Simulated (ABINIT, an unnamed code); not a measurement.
# Excitons of PbBrCl (P4/nmm): kernels and approximations, part 3 of 3

Aim: the absorption spectrum of PbBrCl (P4/nmm) with electron-hole interaction, and what each part of the kernel does.

ABINIT 10.8.3 and the unnamed code; LDA and many-body steps on it, plane waves. Known limits of the many-body steps: not at the basis limit; exchange with frozen shells missing; no spin-orbit coupling; coarse k mesh; bindings not settled in the k mesh.

So far. Step 8 (Dielectric constant by perturbation theory): The field response gives a mean ε∞ of 6.10, which the model screening below takes as its input. Step 10 (Empty states on the mesh, 4×4×2 mesh, 46 bands): On this mesh the gap is 3.092 eV.

**12. Empty states on the mesh, 4×4×2 mesh, 46 bands**

This step: DFT, LDA, plane waves, norm-conserving pseudopotentials.

Contents of run.abi:

```
acell 3*1.0 Angstrom
rprim 
  4.703055000000 0.000000000000 0.000000000000
  0.000000000000 4.703055000000 0.000000000000
  0.000000000000 0.000000000000 7.902407000000
ntypat 3
znucl 82 35 17
natom 6
typat 1 1 2 2 3 3
xred 
  0.500000000000 0.000000000000 0.766938000000
  0.000000000000 0.500000000000 0.233062000000
  0.000000000000 0.500000000000 0.635174000000
  0.500000000000 0.000000000000 0.364826000000
  0.000000000000 0.000000000000 0.000000000000
  0.500000000000 0.500000000000 0.000000000000
pp_dirpath "pseudos"
pseudos "Pb.upf, Br.upf, Cl.upf"
ecut 24
ngkpt 4 4 2
nshiftk 1
shiftk 0.11 0.21 0.31
kptopt 3
chksymbreak 0
iscf -2
irdden 1
istwfk *1
nband 46
nbdbuf 4
tolwfr 1e-09
nstep 60
prtvol 0
indata_prefix "in"
outdata_prefix "out"
tmpdata_prefix "tmp"
```

Launch:

```sh
OMP_NUM_THREADS=1 mpirun -n 4 abinit run.abi > log
```

Numbers of over 12 decimals in the logs are rounded to 6 here.

What it wrote:

```text
.Version 10.8.3 of ABINIT. v10.8.2 released Aug 2026.

 Symmetries : space group P4/n m m (#129); Bravais tP (primitive tetrag.)
[... echo of the input left out ...]
== DATASET  1 ==================================================================
-   mpi_nproc: 4, omp_nthreads: 1 (-1 if OMP is not activated)

--- !DatasetInfo
iteration_state: {dtset: 1, }
dimensions: {natom: 6, nkpt: 32, mband: 46, nsppol: 1, nspinor: 1, nspden: 1, mpw: 6644, }
cutoff_energies: {ecut:  24.0, pawecutdg:  -1.0, }
[...]
0.02188    0.02837    0.02989    0.03273    0.17911    0.19113    0.19289    0.19462
   0.23860    0.24020    0.28487    0.35442    0.37086    0.37549    0.37696    0.40754
   0.41708    0.41984    0.43881    0.44337    0.49110    0.49924
 prteigrs : prtvol=0 or 1, do not print more k-points.

== END DATASET(S) ==============================================================
================================================================================

 -outvars: echo values of variables after computation  --------
            nband          46
             nkpt          32
          spgroup         129
 [... the other variables as echoed above ...]

 Calculation completed.
```

Hardware: 4 MPI ranks of Arm Neoverse V2, shared host.

This step gave:

```yaml
gap: 3.092 eV
k_of_the_valence_top: 0.2775, -0.4475, 0.155
k_of_the_conduction_bottom: 0.2775, 0.3025, -0.345
least_direct_gap: 3.142 eV
k_points_computed: 32
lowest_point_of_the_top_converged_band_above_the_valence_top: 10.20 eV
```

On this mesh the gap is 3.092 eV.

**13. Denser, shifted k mesh (4×4×2)**

This step: Bethe-Salpeter equation on LDA with a scissors shift, plane waves, norm-conserving pseudopotentials.

Changes to run.abi since step 12:

```diff
@@ -24,10 +24,23 @@
 chksymbreak 0
-iscf -2
+istwfk *1
+occopt 1
+irdwfk 1
+optdriver 99
+bs_calctype 1
+mbpt_sciss 1.075 eV
+bs_loband 17
+nband 35
+bs_exchange_term 1
+bs_coulomb_term 21
+bs_coupling 0
+bs_algorithm 2
+bs_freq_mesh 0 10 0.1 eV
+zcut 0.15 eV
+ecuteps 3
+ecutwfn 12
+inclvkb 2
+mdf_epsinf 6.1
 irdden 1
-istwfk *1
-nband 46
-nbdbuf 4
-tolwfr 1e-09
-nstep 60
-prtvol 0
+bs_haydock_niter 300
+bs_haydock_tol -0.02 0
 indata_prefix "in"
```

What it wrote:

```text
.Version 10.8.3 of ABINIT. v10.8.2 released Aug 2026.

 Symmetries : space group P4/n m m (#129); Bravais tP (primitive tetrag.)
[... echo of the input left out ...]
== DATASET  1 ==================================================================
-   mpi_nproc: 4, omp_nthreads: 1 (-1 if OMP is not activated)

--- !DatasetInfo
iteration_state: {dtset: 1, }
dimensions: {natom: 6, nkpt: 32, mband: 35, nsppol: 1, nspinor: 1, nspden: 1, mpw: 2359, }
cutoff_energies: {ecut:  12.0, pawecutdg:  -1.0, }
[...]
0.1000   5.4730   0.0071   4.6112   0.0035   5.1602   0.0055
   0.2000   5.4801   0.0142   4.6147   0.0071   5.1657   0.0110
[...]
0.8000   5.6265   0.0612   4.6871   0.0297   5.2788   0.0468
   0.9000   5.6701   0.0704   4.7082   0.0339   5.3121   0.0536

== END DATASET(S) ==============================================================
================================================================================

 -outvars: echo values of variables after computation  --------
           etotal      0.0000000000E+00
            nband          35
             nkpt          32
          spgroup         129
 [... the other variables as echoed above ...]

 Calculation completed.
```

On 4 MPI ranks.

This step gave:

* direct gap of the transition levels: 4.218 eV
* transitions in the window: 2688
* Coulomb term of one mesh cell: 0.3780 eV

**14. Two recursion steps**

Changes to run.abi since step 13:

```diff
@@ -19,6 +19,6 @@
 ecut 24
-ngkpt 4 4 2
+ngkpt 2 2 1
 nshiftk 1
-shiftk 0.11 0.21 0.31
-kptopt 3
+shiftk 0 0 0
+kptopt 1
 chksymbreak 0
@@ -30,17 +30,15 @@
 mbpt_sciss 1.075 eV
-bs_loband 17
-nband 35
+bs_loband 19
+nband 34
 bs_exchange_term 1
-bs_coulomb_term 21
+bs_coulomb_term 11
 bs_coupling 0
 bs_algorithm 2
-bs_freq_mesh 0 10 0.1 eV
+bs_freq_mesh 0 8 0.05 eV
 zcut 0.15 eV
-ecuteps 3
+ecuteps 3.6
 ecutwfn 12
 inclvkb 2
-mdf_epsinf 6.1
-irdden 1
-bs_haydock_niter 300
-bs_haydock_tol -0.02 0
+irdscr 1
+bs_haydock_niter 2
 indata_prefix "in"
```

What it wrote:

```text
.Version 10.8.3 of ABINIT. v10.8.2 released Aug 2026.

 Symmetries : space group P4/n m m (#129); Bravais tP (primitive tetrag.)
[... echo of the input left out ...]
== DATASET  1 ==================================================================
-   mpi_nproc: 4, omp_nthreads: 1 (-1 if OMP is not activated)

--- !DatasetInfo
iteration_state: {dtset: 1, }
dimensions: {natom: 6, nkpt: 3, mband: 34, nsppol: 1, nspinor: 1, nspden: 1, mpw: 2346, }
cutoff_energies: {ecut:  12.0, pawecutdg:  -1.0, }
electrons: {nelect:   5.60000000E+01, charge:   0.00000000E+00, occopt:   1.00000000E+00, tsmear:   1.00000000E-02, }

 Exciton: Calculation of dielectric properties by solving the Bethe-Salpeter equation
 in frequency domain and reciprocal space on a transitions basis set.
 Based on a program developed by L. Reining, V. Olevano, F. Sottile,
 S. Albrecht, and G. Onida. Incorporated in ABINIT by M. Giantomassi.

.Using double precision arithmetic ; gwpc =  8

[... cell and pseudopotentials left out ...]
--------------------------------------------------------------------------------

 ==== K-mesh for the wavefunctions ====
 Number of points in the irreducible wedge :     3
[... list of points left out ...]
 Together with 16 symmetry operations and time-reversal symmetry
 yields     4 points in the full Brillouin Zone.

 ==== Q-mesh for the screening function ====
 Number of points in the irreducible wedge :     3
[... list of points left out ...]
 Together with 16 symmetry operations and time-reversal symmetry
 yields     4 points in the full Brillouin Zone.

 vcoul_init : cutoff-mode = AUXILIARY_FUNCTION
 q-points for optical limit:   1
     1)      0.000010    0.000020    0.000030
 setmesh: FFT mesh size selected  =    24x   24x   36
[...]
q = (  1.414487  0.000000  0.000000) [r.l.u.]
 q = (  0.000000  1.414487  0.000000) [r.l.u.]
 q = (  0.000000  0.000000  2.376722) [r.l.u.]
 q = (  1.414487  0.000000  0.000000) [r.l.u.]
 q = (  0.000000  1.414487  0.000000) [r.l.u.]
 q = (  0.000000  0.000000  2.376722) [r.l.u.]
 Number of electrons calculated from density =   55.8419; Expected =   56.0000
 average of density, n =  0.047342
 r_s =    1.7148
 omega_plasma =   20.9883 [eV]

. Writing resonant excitonic Hamiltonian on file out_BSR; file size=   0.00 [Gb].
 Writing KS-RPA macroscopic dielectric function without local fields to file: out_RPA_NLF_MDF
 Writing GW-RPA macroscopic dielectric function without local fields to file: out_GW_NLF_MDF
 WARNING: Haydock algorithm did not converge within   2.00E-02 after 2 iterations.
 WARNING: Haydock algorithm did not converge within   2.00E-02 after 2 iterations.
 WARNING: Haydock algorithm did not converge within   2.00E-02 after 2 iterations.
 WARNING: Haydock algorithm did not converge within   2.00E-02 after 2 iterations.
 WARNING: Haydock algorithm did not converge within   2.00E-02 after 2 iterations.
 WARNING: Haydock algorithm did not converge within   2.00E-02 after 2 iterations.
 Writing EXC Macroscopic dielectric function to file: out_EXC_MDF

 Macroscopic dielectric function:
 omega [eV] <KS_RPA_nlf>  <GW_RPA_nlf>  <BSE>
   0.0000   5.4160   0.0000   4.5711   0.0000   4.9831   0.0000
   0.0500   5.4165   0.0033   4.5714   0.0017   4.9833   0.0014
   0.1000   5.4181   0.0066   4.5723   0.0034   4.9840   0.0028
[...]
0.4000   5.4511   0.0267   4.5894   0.0138   4.9979   0.0109
   0.4500   5.4605   0.0301   4.5943   0.0156   5.0018   0.0121

== END DATASET(S) ==============================================================
================================================================================

 -outvars: echo values of variables after computation  --------
           etotal      0.0000000000E+00
            nband          34
             nkpt           3
          spgroup         129
 [... the other variables as echoed above ...]

 Calculation completed.
```

Hardware: 4 MPI ranks.

The run ended normally, though the input holds a fault or crude settings.

The fault put into this input: two recursion steps.

**15. The runs together**

```csv
run,mesh,transitions,broadening (eV),direct gap (eV),lowest state (eV),binding (eV),mesh cell's term (eV),tallest peak (eV),height
excitons,2×2×1,384,0.15,4.817,4.108,0.709,0.779,4.70,25.6
triplet (no exchange term),2×2×1,336,0.15,4.817,3.984,0.834,0.779,-,-
beyond Tamm-Dancoff,2×2×1,336,0.15,4.817,4.110,0.707,0.779,4.70,25.1
model screening,2×2×1,384,0.15,4.817,-,-,0.756,4.70,25.9
"denser, shifted k mesh (4×4×2)",4×4×2,2688,0.15,4.218,-,-,0.378,4.10,16.0
"denser, shifted k mesh (4×4×2)",4×4×2,2688,0.15,4.218,-,-,0.378,4.10,16.0
```

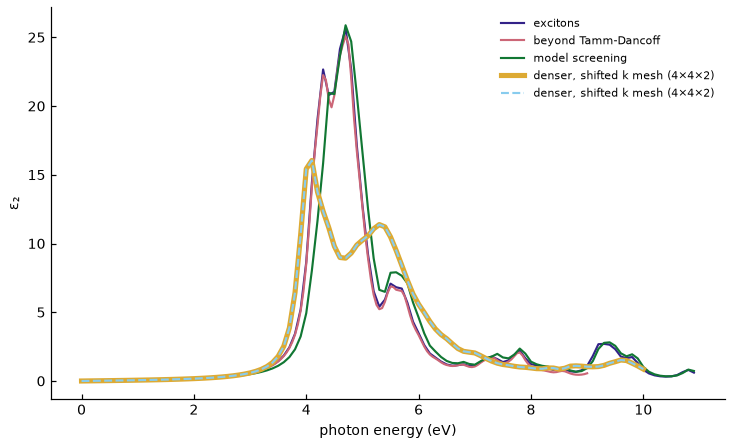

The spectra of the runs.

**16. Results**

```yaml
excitons: lowest state 4.108 eV (not settled in the k mesh)
triplet_no_exchange_term: lowest state 3.984 eV (not settled in the k mesh)
beyond_tamm_dancoff: lowest state 4.110 eV (not settled in the k mesh)
model_screening: tallest peak 4.7 eV
denser_shifted_k_mesh_4x4x2: tallest peak 4.1 eV
denser_shifted_k_mesh_4x4x2: tallest peak 4.1 eV
```

What this shows: On the 2×2×1 mesh the lowest exciton lies at 4.108 eV, 0.709 eV below the direct gap; one cell of the mesh carries a screened Coulomb term of 0.78 eV by a cubic estimate, rough for this lattice, so this binding is not shown settled. That state is dark or weak; the first strong one lies at 4.130 eV. Bindings below are those of the lowest state. Triplet (no exchange term), against «excitons (2×2×1)»: the lowest state moves by −0.124 eV (keys changed: nband, bs_exchange_term and bs_freq_mesh). Triplets are dark. Beyond Tamm-Dancoff, against «excitons (2×2×1)»: the lowest state stays within 0.01 eV (keys changed: nband, bs_coupling and bs_freq_mesh). Model screening, against «excitons (2×2×1)»: the tallest peak stays (keys changed: bs_coulomb_term, bs_algorithm, irdscr, mdf_epsinf, irdden, bs_haydock_niter and bs_haydock_tol). Denser, shifted k mesh (4×4×2), against «model screening (2×2×1)»: the tallest peak goes from 4.70 eV to 4.10 eV (keys changed: ngkpt, shiftk, kptopt, nband, bs_freq_mesh, ecuteps and the band window). Denser, shifted k mesh (4×4×2), against «denser, shifted k mesh (4×4×2)»: the tallest peak stays. For «beyond Tamm-Dancoff» the program prints the energy to 0.01 eV alone, so further digits and smaller shifts mean nothing. A rigid shift treats all transitions alike. In the G0W0 table the openings from the upper filled bands to the empty bands at the same k run from +1.11 to +1.19 eV (median +1.16), where the shift is +1.07 eV, so peaks stand off by such differences. Lines within a few meV of each other can be one level split by numerical noise, or distinct levels. Screening is static and electronic alone, and only transitions inside the band window count. The 2×2×1 mesh is coarse for this cell, which bears on the long-range parts of exchange and screening. Where an edge is built on 6p states of lead, bismuth or thallium, scalar-relativistic gaps usually stand too wide, by a few tenths to over one eV. The norm-conserving file of at least one element keeps a d shell over frozen s and p shells of the same row. Exchange with those shells is missing from the self-energy, an error of 0.3 to 0.9 eV in cases checked, whose sign depends on which edge lies on those atoms. The many-body steps are scalar-relativistic: spin-orbit coupling is not in them.

[Paths, hosts, dates, memory and timing lines, banners, echoed tables and standing remarks are left out of the program output.]

[Logs are printed without paths, hosts, clocks, repeated set-up lines and the standing remarks that a program may print on its own settings, such as how far it seeks lower states.]

[Runs of the session that timed out or met a known fault of the program may be left out.]

[Hosts, paths, dates, database ids (printed as entryN), source tags and the programs' standing remarks are cut or masked in the printed files.]

[G0W0 gaps are taken among the corrected bands and points alone; a level outside them can change the order at an edge.]

[Where the unnamed code stands beside ABINIT at settings called matched, ABINIT's density can come from a denser mesh and the files from another edition; pairs whose starting gaps differed by over 0.03 eV were left out, so agreement reads better than it is.]
